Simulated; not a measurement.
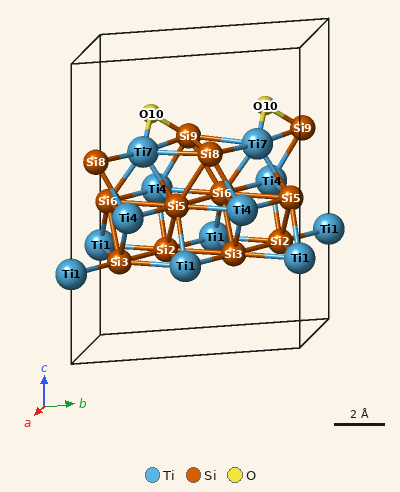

**Figure 1.** The structure (ball-and-stick view of the 1 × 2 repeat of the cell, with the vacuum cut short, seen slightly off an axis; atoms are numbered from 1 in the order of the input). An atom can appear more than once, as a periodic image.

Run report: Ti₃Si₆O, single-point calculation

Ti₃Si₆O (slab, 10 atoms in the cell), computed with DFT, LDA, plane waves, PAW, no spin polarisation.

The structure derives from an entry of the Crystallography Open Database. Figures and captions count atoms from 1; the log counts them from 0 in places.

### Output
```
Engine: dft, x86_64-unknown-linux-gnu
Pseudopotentials: kind: paw
Pseudopotential: Ti, paw, valence charge 12, recommended cutoff 420 eV (normal), Ti.paw
Pseudopotential: Si, paw, valence charge 4, recommended cutoff 420 eV (normal), Si.paw
Pseudopotential: O, paw, valence charge 6, recommended cutoff 420 eV (normal), O.paw
Functional definition: SPW92
  exchange = slater_x
  correlation = pw_c
Crystal: 10 atoms, lattice volume = 457.655 Å³
Basis set: ecut = 420 eV, 8859 PW (Γ)
Bands: 43, of which v1, the nominal top of the filled ones, is band 33 counted from 1 (32 counted from 0)
Symmetry: 1 space group operations
Space group: P1 (ITA 1), of the structure as read, at distance tolerance 7.7e-5 Å
k-points: 25 of 49 (time reversal used)
Non-local potential: Ti, projectors of the file, l = 0: 3, l = 1: 2, l = 2: 3, l = 3: 1
Non-local potential: Si, projectors of the file, l = 0: 2, l = 1: 2, l = 2: 2
Non-local potential: O, projectors of the file, l = 0: 2, l = 1: 2, l = 2: 1
PAW form: soft (Blöchl's): semilocal exchange-correlation on the pseudo side does not see the compensation charge
PAW frozen core: Ti, regenerated for the run's functional, and the local potential with it (the file was generated under x = pbe(κ = 0.804, μ = 0.2195149727645171), c = pbe(β = 0.06672455060314922))
PAW frozen core: Si, regenerated for the run's functional, and the local potential with it (the file was generated under x = pbe(κ = 0.804, μ = 0.2195149727645171), c = pbe(β = 0.06672455060314922))
PAW frozen core: O, regenerated for the run's functional, and the local potential with it (the file was generated under x = pbe(κ = 0.804, μ = 0.2195149727645171), c = pbe(β = 0.06672455060314922))
PAW one-centre angular grid: Ti, 590 points (default); XC on 64 Gauss nodes
PAW one-centre angular grid: Si, 110 points (default); XC on 64 Gauss nodes
PAW one-centre angular grid: O, 110 points (default); XC on 64 Gauss nodes
Initial density: superposition of atomic densities (neutral atoms: chi_scale 0, normalization atom), corrected by the library's trained network
Initial wavefunctions: pseudopotential atomic-orbital guess
Functional: x = slater, c = lda
SCF iter   1: F=—  HF=-11559.578486 eV  |F-HF|=—  |Δ(HF+E_count)|=         —  Δρ=6.30e-3  dr2=6.67e-1  ethr=1.77e-3  p=-0.058 e·Å  D=-2.31e-2 V/Å  ΔV_dip=0.54 eV  dr2_dipole=1.49e-1  V_vac-E_F(+/−)=4.89/4.36 eV  ⟨swp⟩=8.7  Hψ=5675  notcnv=0
efield: sawtooth ramp at fractional position 0.9631 (placed from the atoms, in the widest stretch of the axis that holds none; the zero of the levels goes with the place), width 0.0400; the density the first Hamiltonian is built on has a dipole p = -0.058 e·Å; the dipole correction subtracts the counter field D = -2.31e-2 V/Å, which shifts the + side's vacuum level by +0.54 eV against the − side's; the planar-averaged density in the ramp window peaks in size at 3.2e-6 e/Å³
preconditioner: auto → LDOS  [metal: Δε(μ)=0.014 eV  Ē_g=5.754 eV  σ=0.100 eV  W_gap=0.08  n_scr=68 (ndim 8)  ℏωp=11.0 eV  f_vac=0.620  D(μ)=4.77/eV (n_scr^D=10)  β→1.0]
SCF iter   2: F=—  HF=-11559.547462 eV  |F-HF|=—  |Δ(HF+E_count)|=   3.10e-2  Δρ=2.68e-3  dr2=1.07e-1  ethr=1.01e-3  p=-0.100 e·Å  D=-3.97e-2 V/Å  ΔV_dip=0.92 eV  dr2_dipole=2.34e-2  V_vac-E_F(+/−)=4.95/4.03 eV  ⟨swp⟩=2.2  Hψ=1480  notcnv=0  defer=86
SCF iter   3: F=—  HF=-11559.538675 eV  |F-HF|=—  |Δ(HF+E_count)|=   8.79e-3  Δρ=6.20e-4  dr2=4.22e-3  ethr=1.62e-4  p=-0.089 e·Å  D=-3.50e-2 V/Å  ΔV_dip=0.81 eV  dr2_dipole=2.82e-4  V_vac-E_F(+/−)=4.91/4.10 eV  ⟨swp⟩=2.8  Hψ=1652  notcnv=0  defer=86
SCF iter   4: F=—  HF=-11559.538343 eV  |F-HF|=—  |Δ(HF+E_count)|=   3.32e-4  Δρ=2.00e-4  dr2=3.20e-4  ethr=6.39e-6  p=-0.088 e·Å  D=-3.49e-2 V/Å  ΔV_dip=0.81 eV  dr2_dipole=5.66e-7  V_vac-E_F(+/−)=4.91/4.10 eV  ⟨swp⟩=3.1  Hψ=1678  notcnv=0  defer=86
SCF iter   5: F=—  HF=-11559.538316 eV  |F-HF|=—  |Δ(HF+E_count)|=   2.70e-5  Δρ=4.75e-5  dr2=2.26e-5  ethr=4.85e-7  p=-0.088 e·Å  D=-3.48e-2 V/Å  ΔV_dip=0.81 eV  dr2_dipole=1.24e-6  V_vac-E_F(+/−)=4.92/4.11 eV  ⟨swp⟩=2.7  Hψ=1763  notcnv=0  defer=86
SCF iter   6: F=—  HF=-11559.538399 eV  |F-HF|=—  |Δ(HF+E_count)|=   8.30e-5  Δρ=1.91e-5  dr2=3.31e-6  ethr=3.42e-8  p=-0.088 e·Å  D=-3.46e-2 V/Å  ΔV_dip=0.81 eV  dr2_dipole=5.63e-8  V_vac-E_F(+/−)=4.92/4.11 eV  ⟨swp⟩=2.6  Hψ=1862  notcnv=0  defer=65
SCF iter   7: F=—  HF=-11559.538400 eV  |F-HF|=—  |Δ(HF+E_count)|=   7.90e-7  Δρ=5.24e-6  dr2=2.75e-7  ethr=5.02e-9  p=-0.087 e·Å  D=-3.46e-2 V/Å  ΔV_dip=0.80 eV  dr2_dipole=4.97e-9  V_vac-E_F(+/−)=4.92/4.11 eV  ⟨swp⟩=2.2  Hψ=1607  notcnv=0  defer=65
SCF iter   8: F=-11559.538400 eV  HF=-11559.538400 eV  |F-HF|=5.68e-10  |Δ(HF+E_count)|=   1.06e-7  Δρ=1.64e-6  dr2=2.38e-8  ethr=1.52e-10  p=-0.087 e·Å  D=-3.45e-2 V/Å  ΔV_dip=0.80 eV  dr2_dipole=2.06e-9  V_vac-E_F(+/−)=4.92/4.11 eV  ⟨swp⟩=17.0  Hψ=5770  notcnv=0
SCF 1 converged in 8 iterations: F = -11559.538400 eV  dr2 = 2.38e-8
  greatest PAW one-centre occupation: 0.999 electrons in one spin orbital (limit 2), on the Ti atom at site 6 (counted from 0), in its partial waves of l = 0
```

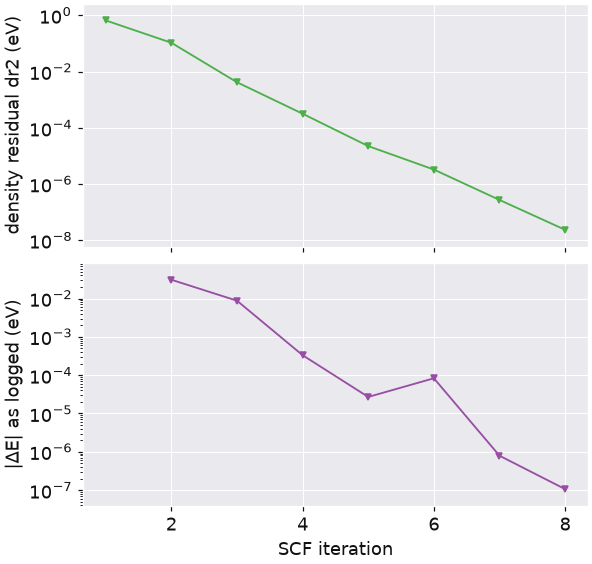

**Figure 2.** Convergence of the self-consistent field: density residual dr2 and size of the energy change against the SCF iteration. The residual falls at every step.

```
SCF converged after 8 iterations
Free energy (F): -11559.538400 eV
Harris-Foulkes:  -11559.538400 eV  (|F-HF|=5.68e-10)
Internal energy: -11559.512793 eV  (E = F + TS)
E sigma→0 (E₀):  -11559.525596 eV
Entropy (-TS):   -0.025607 eV (-2.561 meV/atom)
Fermi energy:    0.473553 eV
Dipole field:    D = -0.034505 V/Å  (p = -0.087269 e·Å, saw-weighted, corrected)
Work function:   Φ+ = 4.9153 eV   Φ− = 4.1127 eV
Levels:          The Fermi level and band energies are counted from a zero that moves with the ramp; work functions are not
--- Per-component energies (eV) ---
  E_band       = -1109.164469
  E_kinetic    = 1238.633844
  E_local      = -42104.457414  (includes V_loc(G=0)·N_el)
  E_nonlocal   = 243.473592
  E_hartree    = 20413.077928
  E_xc         = -693.775789
  E_vxc        = -744.264737  (∫ρ·V_xc dr)
  E_paw        = -6059.409085  (= ΣΔE_a)
  E_vpaw       = -568.121316  (= ΣTr[D̂ρ^β])
  E_aug_tail   = 0.002807  (compensation charges beyond the density's cutoff)
  E_efield     = 0.001506  (sawtooth field / dipole correction)
  E_vefield    = -0.605232  (∫n·V_field dr)
  E_ewald      = 15401.359063
  E_core_change = 1.580757  (= ΣΔE_core)
  E_smearing   = -0.025607  (= −TS)
  E_closure    = 0.000000  (closes the sum)
  Σ components = -11559.538400   (vs F -11559.538400, Δ=0.00e0)
--- Forces (eV/Å), atoms counted from 1 ---
  atom   1  Ti    -0.00574405     0.06803131     0.13442032
  atom   2  Si     0.04600296    -0.02749037     0.25209272
  atom   3  Si    -0.04117812    -0.03039167     0.27227252
  atom   4  Ti    -0.00712047     0.03301377    -0.00207059
  atom   5  Si     0.12531643    -0.03962113    -0.02970879
  atom   6  Si    -0.09173284     0.03081388    -0.00298154
  atom   7  Ti    -0.15863645    -0.00539668    -0.07005391
  atom   8  Si    -0.02962787     0.02742217    -0.06188393
  atom   9  Si     0.02702495    -0.04361734    -0.11923211
  atom  10  O      0.13567444    -0.01277860    -0.37225543
  max |Σ_I F_I| component: 5.99e-4 eV/Å
--- Band table (eV; the first three rows and the last of 25) ---
  k-point 0: bands = ["-55.8914", "-55.8489", "-55.3448", "-32.6527", "-32.5777", "-32.4651", "-32.4368", "-32.4253", "-32.3577", "-31.9937", "-31.9769", "-31.9337", "-19.4120", "-11.2779", "-9.4323", "-7.4780", "-6.9044", "-5.4448", "-4.8400", "-4.7178", "-4.3464", "-3.9069", "-3.5469", "-3.2973", "-2.7945", "-2.3952", "-2.0929", "-1.6301", "-1.4036", "-1.0860", "-0.7816", "-0.6021", "0.0235", "0.7513", "1.0291", "1.1108", "1.2289", "1.3319", "1.8850", "2.8869", "3.3288", "3.5096", "3.5721"]
  k-point 1: bands = ["-55.8914", "-55.8489", "-55.3448", "-32.6528", "-32.5780", "-32.4658", "-32.4370", "-32.4256", "-32.3585", "-31.9939", "-31.9777", "-31.9332", "-19.4055", "-11.1186", "-9.3467", "-7.4477", "-7.0608", "-5.9017", "-5.3809", "-4.8020", "-4.4207", "-3.8924", "-3.2665", "-3.0897", "-2.5877", "-2.2893", "-1.7615", "-1.6532", "-1.2593", "-0.9378", "-0.8703", "-0.5593", "0.1381", "0.7338", "0.8150", "0.9752", "1.0664", "1.3937", "1.8676", "2.5341", "3.0370", "3.2118", "3.3209"]
  k-point 2: bands = ["-55.8913", "-55.8488", "-55.3448", "-32.6528", "-32.5786", "-32.4673", "-32.4375", "-32.4262", "-32.3603", "-31.9945", "-31.9794", "-31.9320", "-19.3910", "-10.6649", "-9.1458", "-7.5124", "-7.3535", "-6.9500", "-5.5678", "-5.0104", "-4.5601", "-4.0088", "-3.4204", "-3.0145", "-2.3678", "-2.0313", "-1.5090", "-1.3202", "-1.0509", "-0.6890", "-0.5813", "-0.4068", "0.2334", "0.5688", "0.7654", "0.9947", "1.2628", "1.6091", "1.8275", "2.1337", "2.6967", "2.9520", "3.0286"]
  k-point 24: bands = ["-55.8912", "-55.8488", "-55.3449", "-32.6564", "-32.5777", "-32.4664", "-32.4412", "-32.4287", "-32.3590", "-31.9954", "-31.9789", "-31.9310", "-19.3611", "-10.2524", "-8.7190", "-8.1371", "-7.2039", "-6.8241", "-6.5557", "-5.3228", "-4.6319", "-4.4296", "-3.8145", "-2.8877", "-2.2831", "-1.8314", "-1.6674", "-1.2660", "-0.9169", "-0.6115", "-0.2961", "-0.0473", "0.4689", "0.6305", "0.8973", "1.0548", "1.4183", "1.6195", "1.8910", "2.5306", "2.6943", "2.9468", "3.0899"]
```

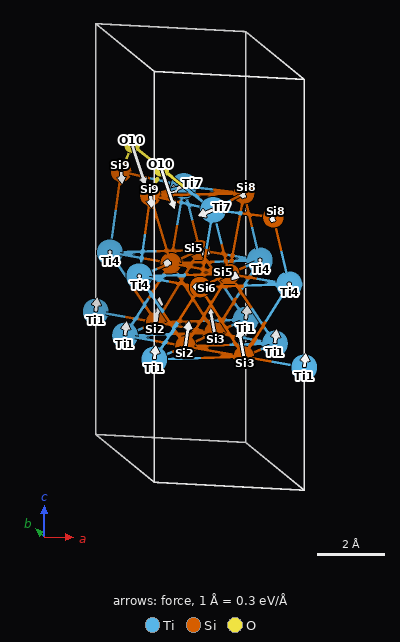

**Figure 3.** Forces on the atoms as white arrows (ball-and-stick view of the 1 × 2 repeat of the cell, with the vacuum cut short, seen slightly off an axis; atoms are numbered from 1 in the order of the input). The largest act on O10 (0.40 eV/Å); Si3 (0.28 eV/Å); Si2 (0.26 eV/Å); Ti7 (0.17 eV/Å), among others. The geometry is not a stationary point of this energy.

This output came from the following input.

### The input
```yaml
crystal:
  lattice:
    - [4.7597362622, 0.0, 0.0]
    - [-2.3588725756, 4.134103223, 0.0]
    - [0.0, 0.0, 23.2581108938]
  atoms:
    - { symbol: Ti, position: [0.0, 0.0, 0.3654639037] }
    - { symbol: Si, position: [0.3373300279, 0.6626699721, 0.3654639037] }
    - { symbol: Si, position: [0.6626699721, 0.3373300279, 0.3654639037] }
    - { symbol: Ti, position: [-0.004240742, 0.4951537528, 0.4585879928] }
    - { symbol: Si, position: [0.6622398118, 0.8371296171, 0.4577255669] }
    - { symbol: Si, position: [0.3349139765, 0.1531166314, 0.4585956516] }
    - { symbol: Ti, position: [0.4888828323, 0.4983401995, 0.5502457563] }
    - { symbol: Si, position: [0.827477958, 0.1722212926, 0.5543239828] }
    - { symbol: Si, position: [0.1310615064, 0.8053892778, 0.5557481638] }
    - { symbol: O, position: [0.1415074823, 0.4800498185, 0.6006838024] }
kpoints:
  mp_grid: { grid: [7, 7, 1] }
hamiltonian:
  xc: lda
scf:
  occupations: { method: gaussian, width: 0.1 }
output:
  forces: true
  eigenvalues: true
efield:
  axis: 3
  dipole_correction: true
  ramp_width: 0.04
```

Launched with:
```bash
dft run input.yaml --threads 2 --pin off --max-ram 5120MiB --backend cpu --events-out ev --progress --plain --runs-dir out
```

### Key numbers

```tsv
quantity	value
outcome	converged
electrons treated	66
free energy	−11559.5384 eV
Fermi energy	0.474 eV
gap on the k-point mesh	none (metallic)
largest force (length of the vector)	0.396 eV/Å
hardware	2 threads of AMD EPYC (Zen 3), 32 GiB of memory available, shared host
wall time	19 s (CPU time 37 s)
peak memory	0.78 GiB
```

Settings chosen away from the usual ones: hamiltonian.xc set to lda (from r2scan); basis.ecutwfc removed.
